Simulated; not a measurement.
**Sb (honeycomb monolayer): the gap up the ladder of methods**

Wanted: a ladder of band gaps for Sb (honeycomb monolayer), cheapest first.

Calculated with an electronic-structure code; density functionals, hybrids and G0W0, plane waves, PAW.

**Experimental background.**

- Gap 2.21 eV: optical gap from PL emission peak; photoluminescence, 355 nm excitation; monolayer (antimonene on antimony oxide after hydrogen reduction) (“Ultrathin high-κ antimony oxide single crystals”, 2020, pmc:7237679).

### Step 1. The starting structure

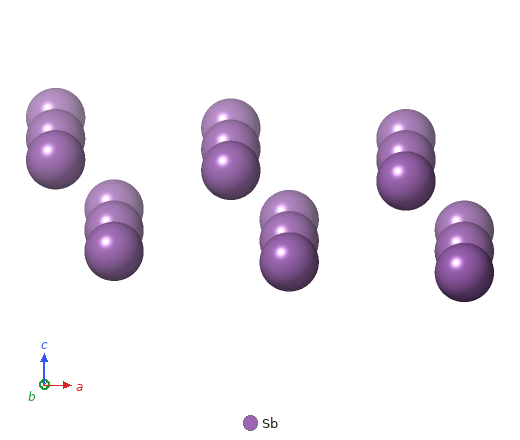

The starting structure, seen nearly edge on (antimony purple). 3×3×1 cells are drawn.

The cell holds 2 atoms: 2 Sb. Cell: a = 4.081 Å, b = 4.081 Å, c = 26.500 Å, α = 90.0°, β = 90.0°, γ = 120.0°. Vacuum lies along c.

The structure was relaxed with PBE-D3(BJ). The runs that relaxed it are not among those shown. Spin-orbit coupling is left out unless a step names it. The Coulomb interaction is cut off across the vacuum.

### Step 2. PBE on the 6×6×1 mesh

Levels along a band path, at the cheap level, show where the edges lie and whether the meshes to come will hold them.

This step: DFT, PBE, plane waves, PAW; PAW set soft_1.

Contents of input.yaml:

```yaml
crystal:
  lattice:
    - [4.0806411415, 0.0, 0.0]
    - [-2.0403205707, 3.5339388922, 0.0]
    - [0.0, 0.0, 26.5]
  atoms:
    - { symbol: Sb, position: [0.3333333333, 0.6666666667, 0.5309915314] }
    - { symbol: Sb, position: [0.6666666667, 0.3333333333, 0.4690084686] }
  periodic: [true, true, false]
kpoints:
  mp_grid: { grid: [6, 6, 1] }
  band_path:
    path:
      - [0, 0, 0]
      - [0.5, 0, 0]
      - [0.3333333333333, 0.3333333333333, 0]
      - [0, 0, 0]
    npoints: 10
hamiltonian:
  xc: pbe
  pseudopotentials: { kind: paw, paw: { folder: soft_1 } }
scf:
  occupations: { method: fermi_dirac, width: 0.02 }
  n_extra_bands: 4
output:
  eigenvalues: true
  write_density: true
  write_potential: true
  elf: true
  volumetric_format: npy
```

Command:

```sh
$ dft run input.yaml --threads 4 --pin off --max-ram 17510MiB --backend cpu --events-out ev --progress --plain --runs-dir out
```

Numbers of over 12 decimals in the logs are rounded to 6 here.

Output:

```text
scf.n_extra_bands = 4 over 15 filled bands (N_el = 30.0): the run solves 19 bands
Engine: dft, aarch64-unknown-linux-gnu
Pseudopotentials: kind: paw
Pseudopotential: Sb, paw, valence charge 15, recommended cutoff 420 eV (normal), soft_1/Sb.paw
Functional definition: PBE
  parameter kappa = 0.804
  parameter beta = 0.066725
  exchange = pbe_x(kappa = kappa, mu = beta*pi^2/3)
  correlation = pbe_c(beta = beta)
Crystal: 2 atoms, lattice volume = 382.150 Å³
Basis set: ecut = 420 eV, 7421 PW (Γ)
Bands: 19, of which v1, the nominal top of the filled ones, is band 15 counted from 1 (14 counted from 0)
Symmetry: 12 space group operations
Space group: P-3m1 (ITA 164), of the structure as read, at distance tolerance 7.3e-5 Å
k-points: 7 of 36
Non-local potential: Sb, projectors of the file, l = 0: 2, l = 1: 2, l = 2: 2, l = 3: 1
PAW form: soft (Blöchl's): semilocal exchange-correlation on the pseudo side does not see the compensation charge
PAW one-centre angular grid: Sb, 590 points (default); XC on 64 Gauss nodes
Initial density: superposition of atomic densities (neutral atoms: chi_scale 0, normalization atom)
Initial wavefunctions: pseudopotential atomic-orbital guess
Functional: x = pbe(κ = 0.804, μ = 0.219515), c = pbe(β = 0.066725)
iter 1 solved again at ethr=8.28e-4 eV; its pass at ethr=3.10e-3 eV (dr2=2.48e-1 eV) is discarded
SCF iter   1: F=—  HF=-12969.002674 eV  |F-HF|=—  |Δ(HF+E_count)|=         —  Δρ=7.84e-3  dr2=2.49e-1  ethr=8.28e-4  ⟨swp⟩=1.9  Hψ=1233  notcnv=0
preconditioner: auto → Resta (q_TF=auto, 1.785 Å⁻¹)  ε∞=1.6  [insulator: Δε(μ)=1.318 eV  Ē_g=8.036 eV  σ=0.020 eV  W_gap=1.00  n_scr=20 (ndim 8)  ℏωp=6.0 eV  f_vac=0.763  D(μ)=0.00/eV (n_scr^D=0)  ε∞_Penn≈1.6  vacuum switching on, ρ_ref=4.7e-3 e/Å³]
SCF iter   2: F=—  HF=-12968.973093 eV  |F-HF|=—  |Δ(HF+E_count)|=   2.96e-2  Δρ=4.10e-3  dr2=5.75e-2  ethr=8.28e-4  ⟨swp⟩=3.1  Hψ=204  notcnv=0
SCF iter   3: F=—  HF=-12968.969993 eV  |F-HF|=—  |Δ(HF+E_count)|=   3.10e-3  Δρ=6.09e-4  dr2=1.14e-3  ethr=1.92e-4  ⟨swp⟩=5.0  Hψ=313  notcnv=0
SCF iter   4: F=—  HF=-12968.969789 eV  |F-HF|=—  |Δ(HF+E_count)|=   2.04e-4  Δρ=1.49e-4  dr2=6.10e-5  ethr=3.80e-6  ⟨swp⟩=3.7  Hψ=331  notcnv=0
SCF iter   5: F=—  HF=-12968.969839 eV  |F-HF|=—  |Δ(HF+E_count)|=   4.93e-5  Δρ=2.36e-5  dr2=1.83e-6  ethr=2.03e-7  ⟨swp⟩=3.7  Hψ=270  notcnv=0
SCF iter   6: F=-12968.969841 eV  HF=-12968.969841 eV  |F-HF|=3.84e-8  |Δ(HF+E_count)|=   2.59e-6  Δρ=5.18e-6  dr2=9.64e-8  ethr=3.33e-10  ⟨swp⟩=10.4  Hψ=631  notcnv=0
SCF 1 converged in 6 iterations: F = -12968.969841 eV  dr2 = 9.64e-8
[...]
NSCF: frozen V_eff on 31 k-points
WARN: The output density's exchange-correlation potential varies sharply where the density is thin. Do not read a vacuum level from v_tot or v_xc, or from such a field of the output density. On a cell that repeats whose density bears no net charge and no dipole along the vacuum's axis use v_es (v_loc + v_h of the components); under efield.dipole_correction with no amplitude use v_es + v_field, which holds any externa [...]
SCF converged after 6 iterations
Free energy (F): -12968.969841 eV
Harris-Foulkes:  -12968.969841 eV  (|F-HF|=3.84e-8)
Internal energy: -12968.969841 eV  (E = F + TS)
E sigma→0 (E₀):  -12968.969841 eV
Fermi energy:    -4.132638 eV
--- Per-component energies (eV) ---
  E_band       = -757.297609
  E_kinetic    = 324.328111
  E_local      = -34461.574344  (includes V_loc(G=0)·N_el)
  E_nonlocal   = 779.507853
  E_hartree    = 16747.283056
  E_xc         = -196.572183
  E_vxc        = -179.867042  (∫ρ·V_xc dr)
  E_paw        = -9087.316803  (= ΣΔE_a)
  E_vpaw       = -714.252958  (= ΣTr[D̂ρ^β])
  E_aug_tail   = 0.000275  (compensation charges beyond the density's cutoff)
  E_ewald      = 12925.374194
  E_smearing   = -0.000000  (= −TS)
  E_closure    = -0.000000  (closes the sum)
  Σ components = -12968.969841   (vs F -12968.969841, Δ=0.00e0)
--- Band table (eV; the first three rows and the last of 7) ---
  k-point 0: bands = [... 11 lower, -11.1536, -5.4732, -4.7320, -4.7320, -3.0820, -1.9376, -1.9376, -0.5346]
  k-point 1: bands = [... 11 lower, -11.1555, -6.5780, -5.3661, -5.2977, -2.9687, -1.4510 (-1.4510°), -1.4094, -0.1769]
  k-point 2: bands = [... 11 lower, -11.6841, -7.8666, -6.0448, -5.6632, -3.5113, -1.7025, -1.1745, 0.5636]
  k-point 6: bands = [... 11 lower, -13.2805, -8.3657, -6.6341, -6.6341, -3.3411, -1.1914, -1.1914, 1.8372]
  ° read free of the cell's end (the report's vacuum.weakly_bound_levels)
```

Elapsed: 2.2 s, on 4 threads of Arm Neoverse V1, shared host; peak memory 0.54 GiB.

In the SCF lines HF is the Harris–Foulkes energy and dr2 the Hartree energy of the density residual, in eV; the loop may stop once dr2 is under the threshold and the program's other checks hold. Hψ counts applications of the Hamiltonian.

Numbers from this step:

| Property | Result |
| --- | --- |
| filled bands | 15 |
| gap | 1.207 eV |
| valence top at | Γ |
| conduction bottom at | k = (0.300, 0.000, 0.000) |
| least direct gap | 1.650 eV |
| cell height | 26.50 Å |
| thickness between outer atoms | 1.643 Å |
| ionisation potential (top face) | 4.732 eV |
| electron affinity (top face) | 3.525 eV |

The gap is indirect, with the least direct gap 0.44 eV higher.

### Step 3. PBE+SOC on the 6×6×1 mesh

The many-body steps leave out spin-orbit coupling, so its effect is taken from a two-component run, with twice the bands.

This step: DFT, PBE with spin-orbit coupling, plane waves, PAW; PAW set soft_1.

input.yaml, the sections that differ from step 2:

```yaml
kpoints:
  mp_grid: { grid: [6, 6, 1] }
  band_path:
    path:
      - [0.0, 0.0, 0.0]
      - [0.5, 0.0, 0.0]
      - [0.3333333333, 0.3333333333, 0.0]
      - [0.3, 0.0, 0.0]
    npoints: 1
hamiltonian:
  xc: pbe
  pseudopotentials: { kind: paw_fr, paw: { folder: soft_1 } }
scf:
  occupations: { method: fermi_dirac, width: 0.02 }
  n_extra_bands: 8
magnetization:
  noncollinear: true
  spin_orbit: true
# crystal, output: as in step 2
```

Output:

```text
[...]
non-collinear run that drives no moment, with spin-orbit: no starting moment large enough to seed its density (crystal.atoms[].spin), no starting occupations that ask for one, no magnetisation constraint and no magnetic field, so the semilocal B_xc is pinned to zero
Crystal: 2 atoms, lattice volume = 382.150 Å³
Basis set: ecut = 420 eV, 7421 PW (Γ)
Bands: 38, of which v1, the nominal top of the filled ones, is band 30 counted from 1 (29 counted from 0)
Symmetry: 12 space group operations + 12 with time reversal
[...]
k-points: 7 of 36
Projection manifold: j_resolved (fully-relativistic pseudo-atomic orbitals)
[...]
SCF iter   1: F=—  HF=-12973.825697 eV  |F-HF|=—  |Δ(HF+E_count)|=         —  Δρ=7.79e-3  dr2=2.49e-1  dr2_m=0.00e0 (ungated)  ethr=8.27e-4  |M|=0.00e0 ∫|m|=0.00e0 μB  |m|>n=0.0e0 m-floor=0.0e0 τ_xc=0.0e0  β_m=0.30  ⟨swp⟩=2.3  Hψ=1169  notcnv=0
[...]
SCF converged after 7 iterations
Magnetization: |M| = 0.0000 μB,  M = (+0.0000, +0.0000, +0.0000) μB
Absolute magnetization: 0.0000 μB (∫|m|)
  site 0: m = (+0.0000, +0.0000, +0.0000) μB, |m| = 0.0000 μB  (R = 1.18 Å)
  site 1: m = (+0.0000, +0.0000, +0.0000) μB, |m| = 0.0000 μB  (R = 1.18 Å)
Free energy (F): -12973.792691 eV
[...]
Internal energy: -12973.792691 eV  (E = F + TS)
E sigma→0 (E₀):  -12973.792691 eV
Fermi energy:    -4.003040 eV
[...]
--- Band table (eV; the first three rows and the last of 7) ---
  k-point 0: bands = [... 26 lower, -4.8508, -4.8508, -4.4586, -4.4586, -3.1452, -3.1452, -2.1509, -2.1509, ... 4 higher]
  k-point 1: bands = [... 26 lower, -5.5247, -5.5247, -5.1209, -5.1209, -3.0019, -3.0019, -1.5327 (-1.5327°), -1.5327 (-1.5327°), ... 4 higher]
  k-point 2: bands = [... 26 lower, -6.1475, -6.1475, -5.5806, -5.5806, -3.5117, -3.5117, -1.7143, -1.7143, ... 4 higher]
  k-point 6: bands = [... 26 lower, -6.7301, -6.7301, -6.5507, -6.5507, -3.3413, -3.3413, -1.2705, -1.2705, ... 4 higher]
  ° read free of the cell's end (the report's vacuum.weakly_bound_levels)
```

Run time: 8.8 s. Hardware: 4 threads; peak memory 1.3 GiB.

This step gave:

- gap: 0.9325 eV
- valence top at: Γ
- conduction bottom at: k = (0.300, 0.000, 0.000)
- least direct gap: 1.313 eV
- cell height: 26.50 Å
- thickness between outer atoms: 1.643 Å
- ionisation potential (top face): 4.458 eV
- electron affinity (top face): 3.526 eV

The gap stands −0.27 eV against PBE.

### Step 4. HSE06 on the 3×3×1 mesh

HSE06 mixes in a quarter of exact exchange at short range. Exchange couples all pairs of k points, which makes a full band path dear, so levels are read on the mesh and at chosen points.

This step: DFT, HSE06, plane waves, PAW; PAW set soft_1.

Contents of input.yaml:

```yaml
crystal:
  lattice:
    - [4.0806411415, 0.0, 0.0]
    - [-2.0403205707, 3.5339388922, 0.0]
    - [0.0, 0.0, 26.5]
  atoms:
    - { symbol: Sb, position: [0.3333333333, 0.6666666667, 0.5309915314] }
    - { symbol: Sb, position: [0.6666666667, 0.3333333333, 0.4690084686] }
  periodic: [true, true, false]
kpoints:
  mp_grid: { grid: [3, 3, 1] }
  band_path:
    path:
      - [0.0, 0.0, 0.0]
      - [0.5, 0.0, 0.0]
      - [0.3333333333, 0.3333333333, 0.0]
      - [0.3, 0.0, 0.0]
    npoints: 1
hamiltonian:
  xc: hse06
  pseudopotentials: { kind: paw, paw: { folder: soft_1 } }
scf:
  occupations: { method: fixed }
  n_extra_bands: 4
output:
  eigenvalues: true
```

Output:

```text
[...]
davidson cushion auto → on  (no smearing: the cushion is to keep the highest requested band from converging to the state above it; pin scf.eigensolver.cushion to override)
Crystal: 2 atoms, lattice volume = 382.150 Å³
Basis set: ecut = 420 eV, 7421 PW (Γ)
Bands: 19, of which v1, the nominal top of the filled ones, is band 15 counted from 1 (14 counted from 0)
[... 1 set-up line as in the run before ...]
[...]
k-points: 3 of 9
[...]
Internal energy: -12977.104912 eV  (E = F + TS)
E sigma→0 (E₀):  -12977.104912 eV
Fermi energy:    -4.989998 eV
[...]
--- Band table (eV) ---
  k-point 0: bands = [... 11 lower, -11.9104, -5.7099, -4.9900, -4.9900, -2.5934, -1.5194, -1.5194, -0.3855]
  k-point 1: bands = [... 11 lower, -12.4772, -8.3721, -6.4146, -5.9466, -3.1919, -1.2811, -0.6948, 0.7506]
  k-point 2: bands = [... 11 lower, -14.2807, -8.9008, -7.0322, -7.0322, -3.0385, -0.7339, -0.7339, 2.1661]
  the weakly bound empty levels are not read free of the cell's end (exact_exchange)
[key lines of the parts left out:]
Free energy (F): -12977.104912 eV
```

Run time: 20 s. Hardware: 4 threads; peak memory 0.83 GiB.

Numbers from this step:

```
gap                             : 1.790 eV
valence top at                  : Γ
conduction bottom at            : k = (0.300, 0.000, 0.000)
least direct gap                : 2.397 eV
ionisation potential (top face) : 4.990 eV
electron affinity (top face)    : 3.200 eV
```

The gap stands +0.58 eV against PBE.

### Step 5. G0W0@PBE, 3×3×1 mesh, 454 empty bands, screening to 65 eV, PAW set soft_1 files

Now the one-shot GW correction: screening in the RPA, then the self-energy of the levels asked for. This step takes PAW set soft_1 files.

This step: G0W0 on PBE, plane waves, PAW; PAW set soft_1.

Contents of input.yaml:

```yaml
crystal:
  lattice:
    - [4.0806411415, 0.0, 0.0]
    - [-2.0403205707, 3.5339388922, 0.0]
    - [0.0, 0.0, 26.5]
  atoms:
    - { symbol: Sb, position: [0.3333333333, 0.6666666667, 0.5309915314] }
    - { symbol: Sb, position: [0.6666666667, 0.3333333333, 0.4690084686] }
  periodic: [true, true, false]
kpoints:
  mp_grid: { grid: [3, 3, 1] }
hamiltonian:
  xc: pbe
  pseudopotentials: { kind: paw, paw: { folder: soft_1 } }
scf:
  occupations: { method: fixed }
  convergence: { dr2_threshold: 1.0e-10 }
gw:
  n_empty_bands: 454
  ecut_chi: 65.0
  qp_bands: [v2, c2]
  qp_kpoints: band_edges
  screening: { model: contour_deformation }
```

Output:

```text
[...]
Crystal: 2 atoms, lattice volume = 382.150 Å³
Basis set: ecut = 420 eV, 7421 PW (Γ)
Bands: 19, of which v1, the nominal top of the filled ones, is band 15 counted from 1 (14 counted from 0)
[... 1 set-up line as in the run before ...]
[...]
k-points: 3 of 9
[...]
1    16     -3.3357    -7.1353    -3.3483   -10.5995  0.7172    -3.2193    -3.2198  root
     1    17     -1.5353    -6.6288    -3.8549   -10.5887  0.6725    -1.4299    -1.4303  root
     2    14     -6.4575   -14.2175     1.7822   -12.0977  0.6715    -6.8036    -6.7951  root
     2    15     -6.4575   -14.2175     1.7822   -12.0977  0.6715    -6.8036    -6.7951  root
     2    16     -3.1580    -6.7603    -3.2835   -10.1250  0.7124    -3.0765    -3.0768  root
     2    17     -1.0369    -7.0494    -3.7343   -11.0136  0.9985    -0.7679    -0.8070  root ?
[key lines of the parts left out:]
SCF converged after 9 iterations
Free energy (F): -12968.582429 eV
Fermi energy:    -4.529139 eV
```

The job ended after 29 s (4 threads; peak memory 2.1 GiB).

Numbers from this step:

```
bands summed                                 : 469
plane waves in the screening matrix          : 461
G0W0 gap on the mesh                         : 1.586 eV
k of the valence top                         : 0, 0, 0
k of the conduction bottom                   : 0, 0.3333, 0
starting gap on the mesh                     : 1.193 eV
least direct G0W0 gap on the computed points : 2.219 eV
```

The gap on the mesh goes from 1.19 eV to 1.59 eV, a correction of +0.39 eV. Between the two edge states, bare exchange in place of the xc potential would open the gap by 5.01 eV, and correlation takes back 4.62 eV.

### Step 6. The ladder

Times are wall times on 4 threads of Arm Neoverse V1, shared host, good to a factor of about two. G0W0 rows are gaps on the mesh, lowered by the amount that the mesh misses the start's edges, a rough step that assumes the same correction there, and left as they are where G0W0 moved an edge. Each GW time includes its own self-consistent start, and the row with a band path holds that path's cost.

```
   level   mesh  empty bands, cutoff  gap (eV)  least direct gap (eV)   time
     PBE  6×6×1                    -      1.21                   1.65  2.2 s
 PBE+SOC  6×6×1                    -      0.93                   1.31  8.8 s
   HSE06  3×3×1                    -      1.79                   2.40   20 s
G0W0@PBE  3×3×1           454, 65 eV      1.59                      -   29 s
```

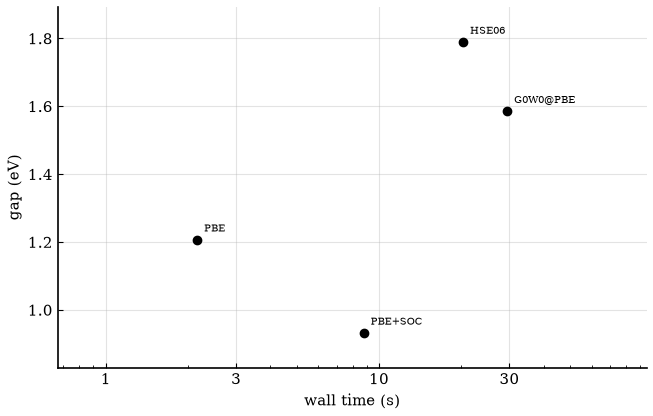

Gap against wall time for each level.

### Step 7. What came out

| Quantity | Value |
| --- | --- |
| PBE | 1.21 eV |
| PBE+SOC | 0.93 eV |
| HSE06 | 1.79 eV |
| G0W0@PBE | 1.59 eV (469 bands) |
| how G0W0 is read | gap on the mesh, lowered by the amount that the mesh misses the start's edges, a rough step that assumes the same correction there |
| known limits | not at the basis limit; coarse mesh for a sheet; no spin-orbit coupling |

What this shows: The lowest rung within 0.25 eV of G0W0@PBE is HSE06 (1.79 eV). Of the functionals, HSE06 lies nearest G0W0@PBE (+0.20 eV). Spin-orbit coupling changes the PBE gap by −0.27 eV; only rows marked SOC hold it. Against experiment, by G0W0@PBE: the direct gap of 2.22 eV lies +0.01 eV from the measured 2.21 eV (exciton, 2020). An exciton line or allowed optical edge lies below the quasiparticle gap by the binding energy; a forbidden edge can push the onset above it. The computed sheet is free-standing; a substrate or cover screens it further and lowers both gap and binding, while the exciton line moves little. The calculation has static nuclei and no excitons; a measured gap holds zero-point and thermal motion, which mostly lowers it. Bands and cutoff are finite, so the gap is not at the basis limit. The miss can reach some tenths of an eV and take either sign; the mesh is an error of its own. The mesh in the plane is coarse for a sheet; gap and any exciton binding can still move on denser ones.

[Paths, hosts, dates, memory and timing lines, banners, echoed tables and standing remarks are left out of the program output.]

[Logs are printed without paths, hosts, clocks, repeated set-up lines and the standing remarks that a program may print on its own settings, such as how far it seeks lower states.]

[Runs of the session that timed out or met a known fault of the program may be left out.]

[Cells called generated may have been cut or substituted from an entry of the Crystallography Open Database or the Materials Project.]

[Hosts, paths, dates, database ids (printed as entryN), source tags and the programs' standing remarks are cut or masked in the printed files.]
